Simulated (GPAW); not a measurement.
# Cost against accuracy in the optics of NbC (Niobocarbide), part 2 of 2

Settings are changed, step by step, from a base run on NbC (Niobocarbide).

GPAW 26.7.0; DFT, PBE, plane-wave PAW (GPAW data sets), scalar-relativistic, RPA, optical limit.

So far. Step 5 (Fewer bands): The conductivity's main peak above 1 eV stays at 7.68 eV, at about the same cost with the bands' step included (this step alone took 13 s, against 19 s). Step 6 (Tetrahedron sum): The conductivity's main peak above 1 eV stays at 7.68 eV, at about the same cost with the bands' step included (this step alone took 24 s, against 19 s).

## Step 8: Broadening, 0.3 eV (continued)

The Im ε has structure finer than the step of the table below, so its rows give means over 2 eV, whole bins alone (the curve runs from 0.305 to 19.9 eV). Peaks (eV: height): base run 3.6: 16.1, 4.4: 15.2, 7.7: 12.6; broadening, 0.3 eV 3.7: 13.4.

The runs together. Im ε against photon energy; means over each step:

```
photon energy (eV)  base run  broadening, 0.3 eV
                 2      9.95               10.00
                 4      13.5                12.5
                 6      10.0                9.73
                 8      6.68                6.61
                10      4.21                4.22
                12      3.09                3.09
                14      1.88                1.90
                16      1.02                1.12
                18      1.37                1.34
```

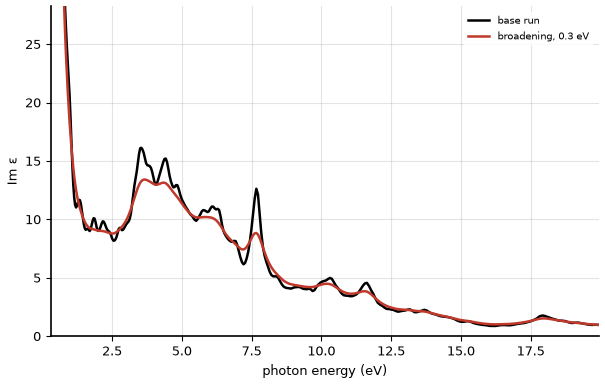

Im ε against photon energy.

The conductivity's main peak above 1 eV stays at 7.68 eV, at about the same cost with the bands' step included (this step alone took 19 s, against 19 s).

## Step 9: Carrier damping, 0.01 eV

The Drude term's damping is changed.

File df.py:

```python
from gpaw.response.df import DielectricFunction

df = DielectricFunction('full.gpw', frequencies={'type': 'nonlinear', 'domega0': 0.03, 'omega2': 8},
                        ecut=50,
                        eta=0.1,
                        nbands=23,
                        rate=0.01,
                        txt='df.txt')
for direction in ['x']:
    df.get_dielectric_function(xc='RPA', direction=direction, filename=f'df_{direction}.csv')
```

Launch:

```console
$ OMP_NUM_THREADS=1 python df.py
```

Numbers of over 12 decimals in the logs are rounded to 6 here.

Output:

```text
Using integrator: PointIntegrator
NonLinearFrequencyDescriptor(from 0.000 to 89.005 eV, 530 points)
Nonperiodic BCs:  [False False False]
Using integrator: PointIntegrator
NonLinearFrequencyDescriptor(from 0.000 to 89.005 eV, 530 points)
Nonperiodic BCs:  [False False False]
Using integrator: PointIntegrator

Calculating chi0 body with:
    Ground state adapter containing:
    Number of spins: 1
    Number of kpoints: 13824
    Number of irreducible kpoints: 413
    Number of completely occupied states: 8
    Number of partially occupied states: 13

[...]
Integral kind: spectral function wings

Calculating drude chi0 with:
    Number of frequency points:530
    Plasma frequency decay rate: 0.01 eV

    Ground state adapter containing:
    Number of spins: 1
    Number of kpoints: 13824
    Number of irreducible kpoints: 413
    Number of completely occupied states: 8
    Number of partially occupied states: 13

Symmetries of q_c:
    Direct symmetries (Uq -> q): 48
    Indirect symmetries (TUq -> q): 0
In total 48 allowed symmetries.

413 groups of equivalent kpoints. 97.012442% reduction.

Integral kind: intraband
Plasma frequency:
[[6.63-0.j 0.  +0.j 0.  +0.j]
 [0.  +0.j 6.63-0.j 0.  +0.j]
 [0.  +0.j 0.  +0.j 6.63-0.j]]
```

It took 19 s on 1 thread of Arm Neoverse V2, shared host; peak memory 0.24 GiB.

Numbers from this step:

* main peak of the optical conductivity above 1 eV, first axis: 7.682 eV

The Im ε has structure finer than the step of the table below, so its rows give means over 1 eV, whole bins alone (the curve runs from 0.305 to 19.9 eV). Peaks (eV: height): base run 3.6: 16.1, 4.4: 15.2, 7.7: 12.6; carrier damping, 0.01 eV 3.6: 16.0, 4.4: 15.1, 7.7: 12.6.

The runs together. The Im ε by photon energy; means over each step:

```
photon energy (eV)  base run  carrier damping, 0.01 eV
                 1      26.2                      12.7
                 2      9.33                      8.21
                 3      10.5                      10.2
                 4      14.5                      14.4
                 5      11.8                      11.8
                 6      10.5                      10.5
                 7      7.65                      7.63
                 8      7.71                      7.69
                 9      4.19                      4.18
                10      4.47                      4.46
                11      3.72                      3.72
                12      3.25                      3.24
                13      2.18                      2.17
                14      1.94                      1.94
                15      1.34                      1.34
                16     0.947                     0.945
                17      1.05                      1.05
                18      1.55                      1.55
                19      1.19                      1.19
```

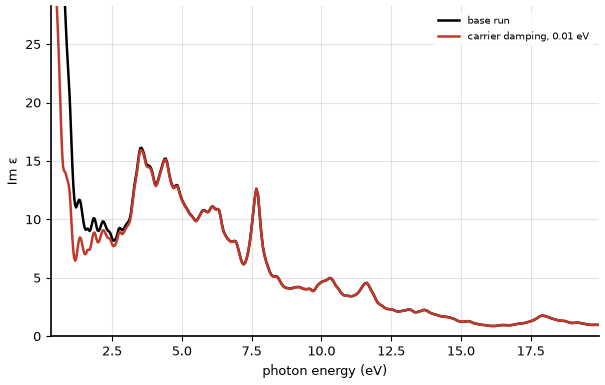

Im ε, plotted against photon energy.

The conductivity's main peak above 1 eV stays at 7.68 eV, at about the same cost with the bands' step included (this step alone took 19 s, against 19 s).

## Step 10: Cost and result

Missteps, static runs and runs along another axis are left out of this table.

Times include the step that made the bands; memory is that of the last step alone.

Times are for 1 thread of Arm Neoverse V2, shared host. The series side by side:

```
no.                       run  main peak of the optical conductivity above 1 eV, first axis (eV)  time  memory (GiB)
  1  dielectric function, RPA                                                              7.682  79 s          0.24
  2               fewer bands                                                              7.682  73 s          0.24
  3           tetrahedron sum                                                              7.679  85 s          0.26
  4        broadening, 0.3 eV                                                              7.675  80 s          0.24
  5  carrier damping, 0.01 eV                                                              7.682  79 s          0.24
```

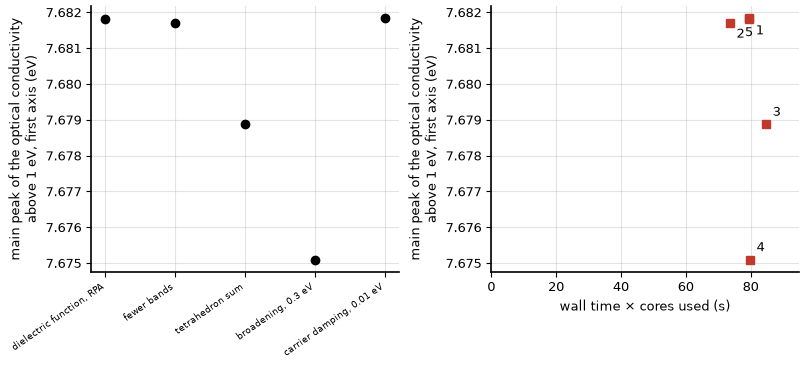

The series as plots; the last panel sets the first result against cost, with the runs numbered as in the table.

## Step 11: Results

```
main peak of the optical conductivity above 1 eV, first axis : 7.68 eV
```

**Reading.** The conductivity's main peak above 1 eV changes by under 1 % in “broadening, 0.3 eV”, “tetrahedron sum”, “fewer bands” and “carrier damping, 0.01 eV”. The carriers' damping of 0.1 eV is typed, not computed; it shapes the response at the lowest energies. The sum runs over mesh points, so small or evenly spaced maxima can still be ripples of the mesh. In this version of GPAW the matrix elements of the optical limit are incomplete, which can lower ε − 1 by up to a tenth where first-row anions or d states rule, and shift it by more in d metals. GPAW's carrier term has the form −ωp²/(ω + i·rate)², which damps like twice the rate and fails at low energy, so the curves leave the lowest energies out.

[Machine, clock and banner lines and Python warnings are left out of the logs.]

[Logs are printed without paths, hosts, clocks, repeated set-up lines and the standing remarks that a program may print on its own settings, such as how far it seeks lower states.]

[Hosts, paths, dates, database ids (printed as entryN), source tags and the programs' standing remarks are cut or masked in the printed files.]
